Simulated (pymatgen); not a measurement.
# InGa₃N₄: X-ray and neutron lines compared

InGa₃N₄, trigonal, space group P3m1 (No. 156); a = 3.306 Å and c = 10.825 Å (computed by DFT). Both patterns were computed from this one structure by kinematic theory, for Cu Kα radiation (1.5418 Å) and neutrons of 1.909 Å (nuclear scattering alone). The axis d doesn’t depend on the wavelength, so lines of the same planes stand at the same place.

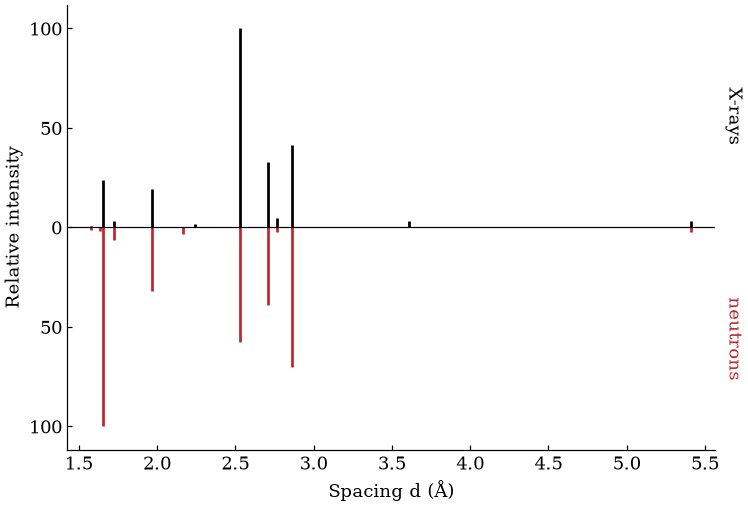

In the range that both cover, (102) (d = 2.531 Å) is the strongest line with X-rays and (110) (d = 1.653 Å) with neutrons. (110) goes from 24 % with X-rays to 100 % with neutrons. (102) goes from 100 % with X-rays to 58 % with neutrons. X-rays scatter from electrons, so In with 49 of them outweighs N with 7, and the atoms' scattering falls off towards small d. Neutrons scatter from nuclei, without such a fall-off, and with scattering lengths that have nothing to do with the number of electrons: 4.1 fm for In, 7.3 fm for Ga and 9.4 fm for N. The X-ray pattern was computed with B factors of 1.0 to 2.3 Å², the neutron pattern with B factors of 0.5 to 0.7 Å². Both patterns are scaled to their strongest line in the range shown; lines under about 1 % are missing. The structure is taken as given: this run doesn't tell whether it is the form that the compound takes at room conditions.

Run times and hardware (pymatgen, InGa3N4), all on 1 thread of Arm Neoverse V2, shared host:

| run | wall time |
| --- | --- |
| X-ray powder pattern | 1.2 s |
| neutron powder pattern | 1.3 s |
